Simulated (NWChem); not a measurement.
# PBE0/def2-SVP run of CBr2F2 (SMILES FC(F)(Br)Br)

Aim: the vertical ionisation energy of CBr2F2 at PBE0/def2-SVP, from 2 runs. 

Program for the calculation: NWChem 7.3.0.

**Experimental background.**

NIST CCCBDB quotes, for the gas: dipole moment 0.66 D.

How close the calculation comes is told below.

**1. The system as given**

CBr2F2 has 5 atoms, charge 0, and is taken as a singlet. As SMILES, `FC(F)(Br)Br`. Geometry: relaxed at PBE0-D4/def2-TZVP.

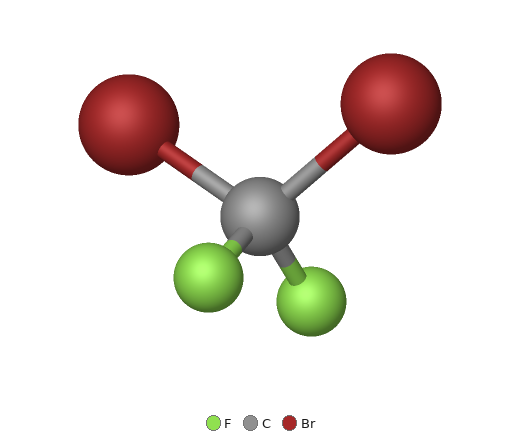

The structure, seen from a chosen angle (fluorine green, carbon grey, bromine red).

**2. The energy at PBE0/def2-SVP**

File mol.nw:

```
start mol
title "CBr2F2 PBE0"
memory total 2200 mb

geometry units angstrom noautosym nocenter noautoz
  F    -0.970400   -0.113400    0.986300
  C     0.004800   -0.087600    0.090900
  F     0.914800   -0.981400    0.446600
  Br   -0.709300   -0.561200   -1.642100
  Br    0.810000    1.669900    0.077000
end

basis spherical bse
  * library def2-SVP
end

dft
  xc pbe0
  grid coarse
  convergence energy 1e-08
  maxiter 100
  mulliken
  noprint "final vectors analysis"
end

task dft energy
```

The run is started by

```sh
$ nwchem mol.nw > mol.out
```

The log of the run:

```text
[...]
          Wavefunction type:  closed shell.
          No. of atoms     :     5
          No. of electrons :    94
[...]
          Charge           :     0
          Spin multiplicity:     1
[...]
          AO basis - number of functions:   106
[...]
              XC Information
              --------------
                         PBE0 Method XC Functional
                     Hartree-Fock (Exact) Exchange  0.250
          PerdewBurkeErnzerhof Exchange Functional  0.750
            Perdew 1991 LDA Correlation Functional  1.000 local
           PerdewBurkeErnz. Correlation Functional  1.000 non-local
[...]
 d= 0,ls=0.0,diis     1  -5384.2171972181 -6.01D+03  2.07D-02  2.03D+00     1.4
[...]
 d= 0,ls=0.0,diis     8  -5384.4528424478 -5.44D-09  1.40D-06  5.84D-08     7.6
         Total DFT energy =    -5384.452842447830
      One electron energy =    -8748.441705863215
           Coulomb energy =     2942.632613823652
    Exchange-Corr. energy =     -208.203993432407
 Nuclear repulsion energy =      629.560243024140
[...]
      Total Density - Mulliken Population Analysis
     ---------------------------------------------
    Atom       Charge   Shell Charges
 -----------   ------   -------------------------------------------------------
    1 F    9     9.14   1.99  1.14  0.77  3.34  1.89  0.01
    2 C    6     5.70   1.99  0.96  0.16  1.83  0.60  0.15
    3 F    9     9.14   1.99  1.14  0.77  3.34  1.89  0.01
    4 Br  35    35.01   2.00  2.00  1.99  1.45  0.53  6.00  5.98  2.37  2.66  8.20  1.74  0.10
    5 Br  35    35.01   2.00  2.00  1.99  1.45  0.53  6.00  5.98  2.37  2.66  8.20  1.74  0.10
[...]
```

Run time: 8.1 s. Hardware: 1 thread of AMD EPYC 9R45 (Zen 5), shared host; peak memory 0.11 GiB.

**3. The doublet cation, same level**

File work.nw:

```
START work
TITLE "CBr2F2 energy"
memory 2200 mb
charge 1

GEOMETRY units angstrom noautosym nocenter noautoz
   F     -0.970400    -0.113400     0.986300
   C      0.004800    -0.087600     0.090900
   F      0.914800    -0.981400     0.446600
   Br    -0.709300    -0.561200    -1.642100
   Br     0.810000     1.669900     0.077000
END

BASIS spherical bse
   F library def2-SVP
   C library def2-SVP
   Br library def2-SVP
END

DFT
   xc pbe0
   mult 2
   grid coarse
   convergence energy 1e-08
   iterations 100
   mulliken
   noprint "final vectors analysis"
END

TASK dft
```

The run is started by

```sh
$ nwchem work.nw > work.out
```

The log of the run:

```text
[...]
          Wavefunction type:  spin polarized.
          No. of atoms     :     5
          No. of electrons :    93
[...]
          Charge           :     1
          Spin multiplicity:     2
[...]
          AO basis - number of functions:   106
[...]
              XC Information
              --------------
                         PBE0 Method XC Functional
                     Hartree-Fock (Exact) Exchange  0.250
          PerdewBurkeErnzerhof Exchange Functional  0.750
            Perdew 1991 LDA Correlation Functional  1.000 local
           PerdewBurkeErnz. Correlation Functional  1.000 non-local
[...]
 d= 0,ls=0.0,diis     1  -5383.7025033849 -6.01D+03  1.08D-02  1.61D+00     1.5
[...]
 d= 0,ls=0.0,diis    12  -5384.0537305596 -8.41D-09  2.07D-07  3.84D-10    12.7
[...]
         Total DFT energy =    -5384.053730559575
      One electron energy =    -8724.177251689440
           Coulomb energy =     2918.383397130425
    Exchange-Corr. energy =     -207.820119024701
 Nuclear repulsion energy =      629.560243024140
[...]
      Total Density - Mulliken Population Analysis
     ---------------------------------------------
    Atom       Charge   Shell Charges
 -----------   ------   -------------------------------------------------------
    1 F    9     9.08   1.99  1.15  0.77  3.32  1.84  0.01
    2 C    6     5.71   1.99  0.97  0.15  1.84  0.60  0.16
    3 F    9     9.08   1.99  1.15  0.77  3.32  1.84  0.01
    4 Br  35    34.56   2.00  2.00  1.99  1.52  0.45  6.00  5.98  2.33  2.24  8.20  1.74  0.10
    5 Br  35    34.56   2.00  2.00  1.99  1.52  0.45  6.00  5.98  2.33  2.24  8.20  1.74  0.10
[...]
      <S2> =      0.7545 (Exact =     0.7500)
[...]
```

Run time: 14 s. Hardware: 1 thread of AMD EPYC 9R45 (Zen 5), shared host; peak memory 0.11 GiB.

**4. Results**

At PBE0/def2-SVP:

| quantity | value |
| --- | --- |
| singlet CBr2F2: total energy | -5384.45284 Eh |
| singlet CBr2F2: dipole moment | 0.45 D |
| doublet cation: total energy | -5384.05373 Eh |
| doublet cation: ⟨S²⟩ | 0.754 |
| vertical ionisation energy (to the doublet cation) | 10.860 eV |

The vertical ionisation energy comes to 10.86 eV (250 kcal/mol). Mulliken charges (singlet CBr2F2) run from -0.14 on F1 to +0.30 on C2; they depend strongly on the basis. At PBE0/def2-SVP: Experiment gives 0.66 D for the dipole moment (NIST CCCBDB), so the computed value is 0.21 D (32 %) too low. Mulliken charges (doublet cation) run from -0.08 on F1 to +0.44 on Br4; they depend strongly on the basis.
